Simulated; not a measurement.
# NaH (Fm-3m): phonons and vibrational spectra, part 2 of 2

Wanted: vibrations and spectra of NaH (Fm-3m); the cell is already relaxed. After the zone centre comes a 4×4×4 q mesh on a 8×8×8 k mesh.

DFT PBE, scalar-relativistic, plane waves, PAW; PAW set soft_1.

So far. Step 2 (Modes at Γ): Before it was imposed, the acoustic sum rule was missed by 2.3e-4 eV/Å² and the charge sum rule by 1.2e-6 e. Small misses are needed for a sound result but don't prove that mesh and cutoff are converged. The lowest optical mode is real, 494 cm⁻¹.

### 3. Response at finite wavevector

Stability and thermal properties need the whole zone. Linear response on a 4×4×4 q mesh gives force constants as far as a supercell of that size would, and the tensors from the zone-centre run are typed in so that the long-range dipole term is interpolated apart.

File input.yaml:

```yaml
crystal:
  lattice:
    - [0.0, 2.4160895472, 2.4160895472]
    - [2.4160895472, 0.0, 2.4160895472]
    - [2.4160895472, 2.4160895472, 0.0]
  atoms:
    - { symbol: Na, position: [0.0, 0.0, 0.0] }
    - { symbol: H, position: [0.5, 0.5, 0.5] }
kpoints:
  mp_grid: { grid: [8, 8, 8] }
hamiltonian:
  xc: pbe
  pseudopotentials: { kind: paw, paw: { folder: soft_1 } }
scf:
  occupations: { method: fixed }
output:
  eigenvalues: true
phonons:
  method: dfpt
  qmesh: [4, 4, 4]
  temperatures: { t_max: 1000, t_step: 50 }
  qpath:
    path:
      - [[0.0, 0.0, 0.0], [0.5, 0.0, 0.5], [0.625, 0.25, 0.625]]
      - [[0.375, 0.375, 0.75], [0.0, 0.0, 0.0], [0.5, 0.5, 0.5], [0.5, 0.25, 0.75], [0.5, 0.0, 0.5]]
    npoints: 10
  non_analytic_term:
    high_frequency_dielectric_tensor: [[3.1171, 0.0, 0.0], [0.0, 3.1171, 0.0], [0.0, 0.0, 3.1171]]
    born_effective_charges:
      - { species: Na, tensor: [[0.9724, 0.0, 0.0], [0.0, 0.9724, 0.0], [0.0, 0.0, 0.9724]] }
      - { species: H, tensor: [[-0.9724, 0.0, 0.0], [0.0, -0.9724, 0.0], [0.0, 0.0, -0.9724]] }
    source: "zone-centre run at this cell"
```

On the command line:

```
> dft run input.yaml --threads 4 --pin off --max-ram 10240MiB --backend cpu --events-out ev --progress --plain --runs-dir out
```

Numbers of over 12 decimals in the logs are rounded to 6 here.

The log of the run:

```text
[...]
Crystal: 2 atoms, lattice volume = 28.208 Å³
Basis set: ecut = 420 eV, 537 PW (Γ), exchange–correlation on 48×48×48 points (8 copies of the dense FFT grid, shifted against one another)
Bands: 9, of which v1, the nominal top of the filled ones, is band 5 counted from 1 (4 counted from 0)
Symmetry: 48 space group operations
k-points: 29 of 512
[...]
SCF iter   1: F=—  HF=-1502.970082 eV  |F-HF|=—  |Δ(HF+E_count)|=         —  Δρ=5.24e-2  dr2=8.90e-1  ethr=3.10e-3  ⟨swp⟩=4.3  Hψ=1495  notcnv=0  defer=43
[...]
SCF iter   8: F=-1502.681582 eV  HF=-1502.681582 eV  |F-HF|=4.55e-13  |Δ(HF+E_count)|=  4.37e-11  Δρ=6.35e-9  dr2=5.71e-15  ethr=1.00e-12  ⟨swp⟩=7.9  Hψ=1329  notcnv=0
SCF 1 converged in 8 iterations: F = -1502.681582 eV  dr2 = 5.71e-15
[...]
NSCF: frozen V_eff on 29 k-points
[...]
DFPT response loops at q = (0, 0, 0) (fractional): preconditioner auto → none (the input reference at scf.mixing.eps_inf says where Resta's filter doesn't serve); β = 0.50; Broyden in place of MSR1
[...]
SCF converged after 8 iterations
Free energy (F): -1502.681582 eV
[...]
Internal energy: -1502.681582 eV  (E = F + TS)
E sigma→0 (E₀):  -1502.681582 eV
Fermi energy:    0.743650 eV
[...]
--- Band table (eV; the first three rows and the last of 29) ---
[...]
--- Phonons (Γ-DFPT): 2 representative perturbations + reference (Σ response iterations 7) ---
  ASR residual: 4.197e-6 → 0.000e0 eV/Å²; symmetrization residual: 1.729e-7 eV/Å²
  ASR residual per site (eV/Å²): 4.20e-6 1.50e-6
  Γ frequencies (cm⁻¹): 0.00 0.00 0.00 493.85 493.85 493.85
--- Phonons (arbitrary-q DFPT): 8 irreducible q on the 4×4×4 mesh ---
  q = [0.0000, 0.0000, 0.0000] (star 1, of the zone-centre solve; hermiticity 3.99e-7, symmetrization 1.24e-12): -0.00 -0.00 -0.00 493.85 493.85 493.85
  q = [0.0000, 0.0000, 0.2500] (star 8, 2 solved perturbations on 288 of 512 k-point pairs; hermiticity 4.05e-8, symmetrization 1.90e-13): 89.28 89.28 165.47 532.53 532.53 886.76
[...]
q = [0.0000, 0.2500, 0.2500] (star 6, 4 solved perturbations in 528 linear systems a pass and spin channel, the states on 164 of 512 k-point pairs; hermiticity 6.83e-8, symmetrization 2.22e-13): 106.50 106.50 158.81 592.67 592.67 864.87
[...]
sum rule: each row above includes the acoustic sum rule's correction from the zone centre's row sums; it moved no ω² by more than (0.64 cm⁻¹)²
  mesh force constants: q→R imaginary residual 1.69e-18; ASR residual 4.197e-6 → 0.000e0 eV/Å²; symmetrization residual 1.332e-15 eV/Å²
  interpolated dispersion: 63 rows × 6 modes
  density of states and harmonic sums: on the 24×24×24 q-mesh, interpolated from the force constants of a 4×4×4 supercell (with the dipole–dipole term of supplied tensors)
  largest difference from the sums on the solved wave vectors: F 1.02e-2 eV, S 1.44e-5 and C_V 3.91e-6 eV/K
  zero-point energy: 0.157117 eV/cell   skipped modes (ω ≤ 0): 3   left out of the sums: 3.62e-5 of the cell's modes: C_V's classical limit lies that fraction below 3 k_B per atom; for a crystal, a wire or a layer, F and S can be off by more, and a phonons.interpolated_qmesh denser along its periods is the remedy for the sampling
```

The job ended after 20 s (4 threads of Arm Neoverse V1, shared host; peak memory 0.59 GiB; 77 s of CPU time).

Numbers from this step:

| Item | Value |
| --- | --- |
| sum-rule residual before enforcement | 4.20e-6 eV/Å² |
| lowest frequency on the path | 0 cm⁻¹ |
| highest frequency on the path or at a solved wavevector | 889.9 cm⁻¹ |
| mean frequency | 422.4 cm⁻¹ |
| Debye temperature (second moment) | 949 K |
| logarithmic mean frequency | 313 cm⁻¹ |
| lowest mode on the q mesh (acoustic modes at Γ apart) | 89.28 cm⁻¹ |
| zero-point energy per atom | 78.56 meV |
| heat capacity at 300 K | 17.32 J/(mol atoms K) |
| vibrational entropy at 300 K | 19.65 J/(mol atoms K) |
| edges of the widest gap between branches, on path and mesh | 236.7, 493.9 cm⁻¹ |

Frequencies (cm⁻¹) solved at each irreducible wavevector; negative means imaginary. Frequencies by wavevector, by row:

| q in reciprocal lattice units | star | mode 1 | mode 2 | mode 3 | mode 4 | mode 5 | mode 6 |
| --- | --- | --- | --- | --- | --- | --- | --- |
| 0 0 0 | 1 | 0 | 0 | 0 | 493.9 | 493.9 | 493.9 |
| 0 0 0.25 | 8 | 89.3 | 89.3 | 165.5 | 532.5 | 532.5 | 886.8 |
| 0 0 -0.5 | 4 | 119.4 | 119.4 | 236.7 | 566.5 | 566.5 | 881.2 |
| 0 0.25 0.25 | 6 | 106.5 | 106.5 | 158.8 | 592.7 | 592.7 | 864.9 |
| 0 0.25 -0.5 | 24 | 128.1 | 149.2 | 200.2 | 619.5 | 678.6 | 836.1 |
| 0 0.25 -0.25 | 12 | 117.5 | 149.5 | 193.2 | 561.8 | 679.5 | 844.7 |
| 0 -0.5 -0.5 | 3 | 137.2 | 137.2 | 198.8 | 667.6 | 667.6 | 840.6 |
| 0.25 -0.5 -0.25 | 6 | 150.2 | 174.8 | 174.8 | 675.3 | 758.7 | 758.7 |

Interpolated from a 4×4×4 q mesh, with the LO-TO term (at Γ the limit along the path; where Γ stands inside the path, tables give the limit on arrival). The phonon branches at the labelled points (cm⁻¹):

| point | branch 1 | branch 2 | branch 3 | branch 4 | branch 5 | branch 6 |
| --- | --- | --- | --- | --- | --- | --- |
| Γ | 0 | 0 | 0 | 494 | 494 | 890 |
| X | 137 | 137 | 199 | 668 | 668 | 841 |
| U | 134 | 172 | 186 | 632 | 746 | 796 |
| jump to K | 134 | 172 | 186 | 632 | 746 | 796 |
| Γ | 0 | 0 | 0 | 494 | 494 | 890 |
| L | 119 | 119 | 237 | 566 | 566 | 881 |
| W | 150 | 175 | 175 | 675 | 759 | 759 |
| X | 137 | 137 | 199 | 668 | 668 | 841 |

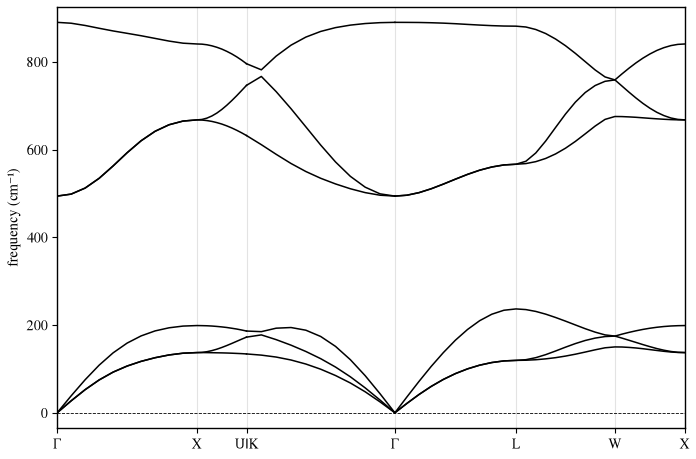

Phonon branches along the path.

The phonon density of states has structure finer than the step of the table below, so its rows give means over 50 cm⁻¹, whole bins alone (the curve runs from 5 to 895 cm⁻¹). Peaks (cm⁻¹: height): 135.0: 0.0431, 195.0: 0.0368, 575.0: 0.0123, 875.0: 0.0142.

Tetrahedra on a 24×24×24 mesh, mean over bins of 10 cm-1. Interpolated from a 4×4×4 q mesh. The phonon density of states by wavenumber; means over each step:

| wavenumber (cm⁻¹) | phonon density of states (1/cm⁻¹/cell) |
| --- | --- |
| 50 | 0.00152 |
| 100 | 0.0156 |
| 150 | 0.0257 |
| 200 | 0.0165 |
| 250 | 6.7e-4 |
| 300 | 0 |
| 350 | 0 |
| 400 | 0 |
| 450 | 0 |
| 500 | 0.00152 |
| 550 | 0.00781 |
| 600 | 0.0118 |
| 650 | 0.0109 |
| 700 | 0.00562 |
| 750 | 0.00248 |
| 800 | 0.00489 |
| 850 | 0.0119 |

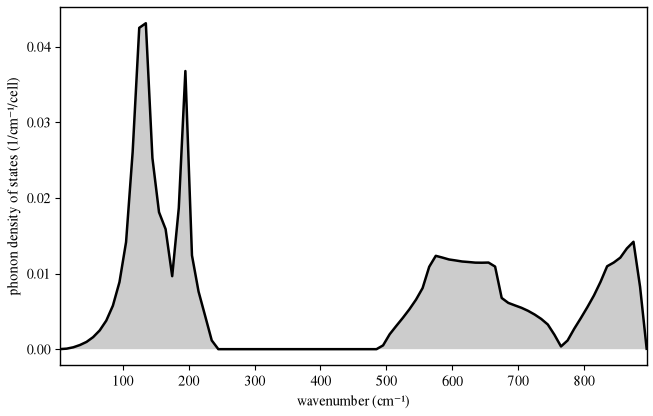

Phonon density of states, plotted against wavenumber.

The partial phonon density of states has structure finer than the step of the table below, so its rows give means over 50 cm⁻¹, whole bins alone (the curve runs from -10 to 926 cm⁻¹). Peaks (cm⁻¹: height): H 584.9: 0.012, 867.6: 0.0132; Na 131.4: 0.0411, 190.3: 0.0277.

Phonopy on the run's constants, 21x21x21 mesh, Gaussian sigma 6.7 cm-1. Interpolated from a 4×4×4 q mesh. The partial phonon density of states by wavenumber; means over each step; values in 1/cm⁻¹/cell:

| wavenumber (cm⁻¹) | H | Na |
| --- | --- | --- |
| 50 | 4.6e-5 | 0.00154 |
| 100 | 1.3e-4 | 0.0157 |
| 150 | 9.0e-5 | 0.0253 |
| 200 | 6.2e-5 | 0.0162 |
| 250 | 2.0e-6 | 8.0e-4 |
| 300 | 0 | 0 |
| 350 | 0 | 0 |
| 400 | 0 | 0 |
| 450 | 2.0e-7 | 0 |
| 500 | 0.00156 | 4.1e-5 |
| 550 | 0.00775 | 7.3e-5 |
| 600 | 0.0117 | 4.4e-5 |
| 650 | 0.0107 | 2.8e-5 |
| 700 | 0.00566 | 6.5e-6 |
| 750 | 0.00262 | 0 |
| 800 | 0.00487 | 2.7e-6 |
| 850 | 0.0116 | 7.3e-5 |
| 900 | 0.00316 | 6.2e-5 |

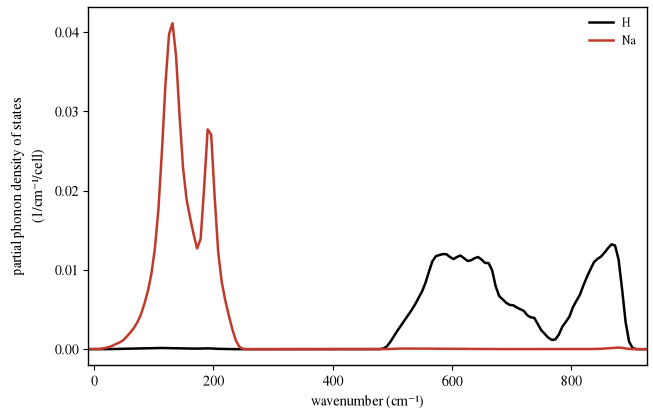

Partial phonon density of states, plotted against wavenumber.

Second derivatives of the energy by pair, one row for each kind of neighbour of each atom listed. Each entry sums the pair over the periodic images of the supercell that the q mesh stands for, and in a polar crystal it holds the long-range dipole part too. Force constants by pair, by row:

| atom | neighbour | distance (Å) | third of the trace (eV/Å²) | along the pair's line (eV/Å²) |
| --- | --- | --- | --- | --- |
| Na1 | itself | 0 | 2.19 | – |
| Na1 | H | 2.416 | -0.2358 | -0.201 |
| Na1 | Na | 3.417 | -0.058 | -0.4434 |
| Na1 | H | 4.185 | 0.0035 | 0.1199 |
| Na1 | Na | 4.832 | -0.0345 | -0.1132 |
| Na1 | H | 5.403 | 0.0108 | 0.0673 |
| Na1 | Na | 5.918 | -0.0079 | -0.0491 |
| Na1 | Na | 6.834 | -0.0028 | -0.0495 |
| Na1 | H | 7.248 | 0.0117 | 0.0228 |
| H2 | itself | 0 | 1.83 | – |
| H2 | Na | 2.416 | -0.2358 | -0.201 |
| H2 | H | 3.417 | -0.0405 | -0.268 |
| H2 | Na | 4.185 | 0.0035 | 0.1199 |
| H2 | H | 4.832 | -0.0011 | -0.0586 |
| H2 | Na | 5.403 | 0.0108 | 0.0673 |
| H2 | H | 5.918 | -0.0104 | -0.0504 |
| H2 | H | 6.834 | -0.0166 | -0.0682 |
| H2 | Na | 7.248 | 0.0117 | 0.0228 |

Harmonic thermodynamic functions per atom, from the density of states. Interpolated from a 4×4×4 q mesh. Thermodynamic functions, by row:

| T (K) | F_vib (meV/atom) | S (J/mol-atom/K) | C_V (J/mol-atom/K) |
| --- | --- | --- | --- |
| 0 | 78.56 | 0 | 0 |
| 50 | 78.39 | 1.375 | 3.701 |
| 100 | 76.57 | 5.718 | 8.736 |
| 200 | 66.5 | 13.38 | 13.64 |
| 300 | 49.3 | 19.65 | 17.32 |
| 400 | 26.08 | 25 | 19.75 |
| 500 | -2.26 | 29.58 | 21.27 |
| 600 | -35.02 | 33.55 | 22.24 |
| 700 | -71.63 | 37.03 | 22.88 |
| 800 | -111.6 | 40.12 | 23.33 |
| 900 | -154.7 | 42.88 | 23.64 |
| 1000 | -200.4 | 45.39 | 23.88 |

Harmonic mean-square displacement, third of the trace. Interpolated from a 4×4×4 q mesh. Mean square displacements, by row:

| T (K) | Na1 U_eq (Å²) | H2 U_eq (Å²) |
| --- | --- | --- |
| 0 | 0.00535 | 0.02541 |
| 100 | 0.00782 | 0.02629 |
| 300 | 0.01914 | 0.03154 |
| 600 | 0.03741 | 0.04667 |

Symmetry leaves 8 wavevectors to solve. The lowest mode among them, the acoustic zeros apart, lies at q = (0, 0, 0.25) and is real, 89.3 cm⁻¹.

### 4. Finite displacements in a supercell

Finite displacements in a 2×2×2 supercell give force constants from forces alone. They are exact at the wavevectors that the supercell holds, where they check the linear-response result.

input.yaml: that of step 3 with these lines changed.

```diff
@@ -18,4 +18,4 @@
 phonons:
-  method: dfpt
-  qmesh: [4, 4, 4]
+  method: fd
+  supercell: [2, 2, 2]
   temperatures: { t_max: 1000, t_step: 50 }
```

The log of the run:

```text
[...]
Crystal: 16 atoms, lattice volume = 225.662 Å³
Basis set: ecut = 420 eV, 4477 PW (Γ), exchange–correlation on 96×96×96 points (8 copies of the dense FFT grid, shifted against one another)
Bands: 56, of which v1, the nominal top of the filled ones, is band 40 counted from 1 (39 counted from 0)
Symmetry: 384 space group operations
k-points: 8 of 64
[...]
SCF iter   1: F=—  HF=-12021.452654 eV  |F-HF|=—  |Δ(HF+E_count)|=         —  Δρ=9.80e-9  dr2=1.27e-13  ethr=1.00e-12  ⟨swp⟩=3.0  Hψ=1111  notcnv=0
[...]
SCF iter   2: F=-12021.452654 eV  HF=-12021.452654 eV  |F-HF|=3.64e-12  |Δ(HF+E_count)|=  1.82e-12  Δρ=4.82e-9  dr2=2.90e-14  ethr=1.00e-12  ⟨swp⟩=2.9  Hψ=839  notcnv=0
SCF 1 converged in 2 iterations: F = -12021.452654 eV  dr2 = 2.90e-14
[...]
Symmetry: 8 space group operations
k-points: 13 of 64 (time reversal used)
iter 1 solved again at ethr=9.96e-9 eV; its pass at ethr=3.10e-3 eV (dr2=7.97e-6 eV) is discarded
[...]
SCF iter   6: F=-12021.452648 eV  HF=-12021.452648 eV  |F-HF|=1.09e-11  |Δ(HF+E_count)|=  3.09e-11  Δρ=6.89e-8  dr2=5.31e-12  ethr=1.00e-12  ⟨swp⟩=5.0  Hψ=2443  notcnv=0
SCF 2 converged in 6 iterations: F = -12021.452648 eV  dr2 = 5.31e-12
[...]
SCF iter   6: F=-12021.452649 eV  HF=-12021.452649 eV  |F-HF|=7.28e-12  |Δ(HF+E_count)|=  1.09e-10  Δρ=3.50e-8  dr2=2.79e-12  ethr=1.00e-12  ⟨swp⟩=5.2  Hψ=2854  notcnv=0
SCF 3 converged in 6 iterations: F = -12021.452649 eV  dr2 = 2.79e-12
[...]
SCF converged after 2 iterations
Free energy (F): -12021.452654 eV
[...]
Internal energy: -12021.452654 eV  (E = F + TS)
E sigma→0 (E₀):  -12021.452654 eV
Fermi energy:    0.743650 eV
[...]
--- Band table (eV; the first three rows and the last of 8) ---
  k-point 0: bands = [... 36 lower, -0.1151, 0.5682, 0.5682, 0.5682, 4.5065, 4.5065, 4.5065, 4.5065, ... 12 higher]
  k-point 1: bands = [... 36 lower, -0.0650, 0.4046, 0.4046, 0.4046, 4.9024, 4.9024, 4.9024, 5.6223, ... 12 higher]
  k-point 2: bands = [... 36 lower, 0.1168, 0.1168, 0.1168, 0.1168, 5.7904, 5.7904, 5.7904, 5.7904, ... 12 higher]
  k-point 7: bands = [... 36 lower, 0.3989, 0.3989, 0.3989, 0.3989, 6.3171, 6.3171, 6.3171, 6.3171, ... 12 higher]
--- Phonons: 2 displaced members + reference (amplitude 0.0025 Å, Σ member SCF iterations 12) ---
  symmetry images taken by strict's conditions (phonons.symmetry_images: auto; settled by no image being taken that strict refuses)
  ASR residual: 1.963e-4 → 0.000e0 eV/Å²; symmetrization residual: 1.343e-4 eV/Å²
  largest component of a force at the reference: 9.5e-29 eV/Å
  ASR residual per site (eV/Å²): 1.24e-4 1.96e-4
  Γ frequencies (cm⁻¹): 0.00 0.00 0.00 493.86 493.86 493.86
[...]
```

Run time: 5.1 s. Hardware: 4 threads; peak memory 0.67 GiB; 19 s of CPU time.

Numbers from this step:

```
atoms in the supercell               : 16
sum-rule residual before enforcement : 1.96e-4 eV/Å²
```

Interpolated from a 2×2×2 supercell, rough between the solved points, with the LO-TO term (at Γ the limit along the path; where Γ stands inside the path, tables give the limit on arrival). The phonon branches at the labelled points (cm⁻¹):

| point | branch 1 | branch 2 | branch 3 | branch 4 | branch 5 | branch 6 |
| --- | --- | --- | --- | --- | --- | --- |
| Γ | 0 | 0 | 0 | 494 | 494 | 890 |
| X | 137 | 137 | 199 | 668 | 668 | 841 |
| U | 131 | 176 | 188 | 640 | 734 | 781 |
| jump to K | 131 | 176 | 188 | 640 | 734 | 781 |
| Γ | 0 | 0 | 0 | 494 | 494 | 890 |
| L | 119 | 119 | 237 | 566 | 566 | 881 |
| W | 151 | 176 | 176 | 678 | 744 | 744 |
| X | 137 | 137 | 199 | 668 | 668 | 841 |

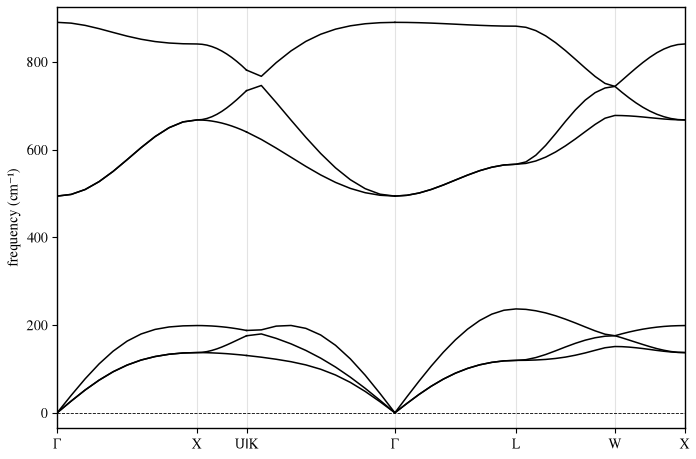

Phonon branches along the path.

The phonon density of states has structure finer than the step of the table below, so its rows give means over 50 cm⁻¹, whole bins alone (the curve runs from 5 to 895 cm⁻¹). Peaks (cm⁻¹: height): 125.0: 0.0444, 195.0: 0.0371, 575.0: 0.0129, 835.0: 0.0114.

Tetrahedra on a 22×22×22 mesh, mean over bins of 10 cm-1. Interpolated from a 2×2×2 supercell, rough between the solved points. The phonon density of states by wavenumber; means over each step:

| wavenumber (cm⁻¹) | phonon density of states (1/cm⁻¹/cell) |
| --- | --- |
| 50 | 0.00148 |
| 100 | 0.0160 |
| 150 | 0.0248 |
| 200 | 0.0168 |
| 250 | 9.0e-4 |
| 300 | 0 |
| 350 | 0 |
| 400 | 0 |
| 450 | 0 |
| 500 | 0.00170 |
| 550 | 0.00806 |
| 600 | 0.0126 |
| 650 | 0.0114 |
| 700 | 0.00525 |
| 750 | 0.00179 |
| 800 | 0.00615 |
| 850 | 0.0107 |

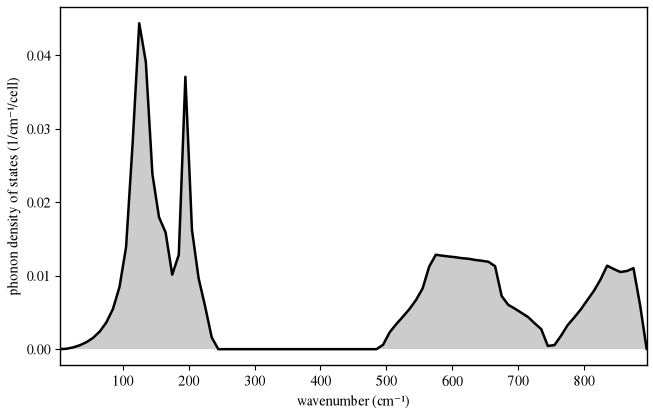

Phonon density of states against wavenumber.

At Γ the two methods differ by at most 0.0 cm⁻¹.

### 5. What came out

| Item | Value |
| --- | --- |
| space group (within 0.01 Å) | Fm-3m |
| volume per atom | 14.1 Å³ |
| gap on the k-mesh | 3.76 eV |
| highest optical mode at the zone centre (no LO-TO term) | 494 cm⁻¹ |
| top of the zone-centre spectrum with the field | 890 cm⁻¹ |
| lowest optical zone-centre mode | 494 cm⁻¹ |
| mean high-frequency dielectric constant | 3.12 |
| mean static dielectric constant | 10.1 |
| largest Born charge (third of the trace) | 0.972 e |
| lowest mode on the q mesh (acoustic modes at Γ apart) | 89.3 cm⁻¹ |
| highest frequency on the path or at a solved wavevector | 890 cm⁻¹ |
| zero-point energy per atom | 78.6 meV |
| heat capacity at 300 K | 17.3 J/(mol atoms K) |
| vibrational entropy at 300 K | 19.7 J/(mol atoms K) |
| Debye temperature (second moment) | 949 K |
| imaginary modes on the 4×4×4 q mesh | none |

**Reading.** The structure is a minimum as far as tested: no mode is imaginary at the 8 irreducible wavevectors of the 4×4×4 mesh, and the softest away from the acoustic zeros lies at 89 cm⁻¹. Without the field, the optical modes at Γ form one degenerate level at 494 cm⁻¹. The highest mode in this list at Γ, 493.9 cm⁻¹, is mostly motion of H (96 % of the kinetic energy). With the macroscopic field of the longitudinal modes the top of the zone-centre spectrum lies at 890 cm⁻¹, against 494 cm⁻¹ without it. Lattice motion raises the mean dielectric constant from 3.117 to 10.12. The strongest infrared line is at 494 cm⁻¹. On the path and the mesh, the widest gap between branches runs from 237 to 494 cm⁻¹. Finite displacements and linear response differ by 0.0 cm⁻¹ in the highest zone-centre mode. These are harmonic frequencies at zero temperature: anharmonic shifts, linewidths and thermal expansion are left out.

[Logs are printed without paths, hosts, clocks, repeated set-up lines and the standing remarks that a program may print on its own settings, such as how far it seeks lower states.]

[Hosts, paths, dates, database ids (printed as entryN), source tags and the programs' standing remarks are cut or masked in the printed files.]
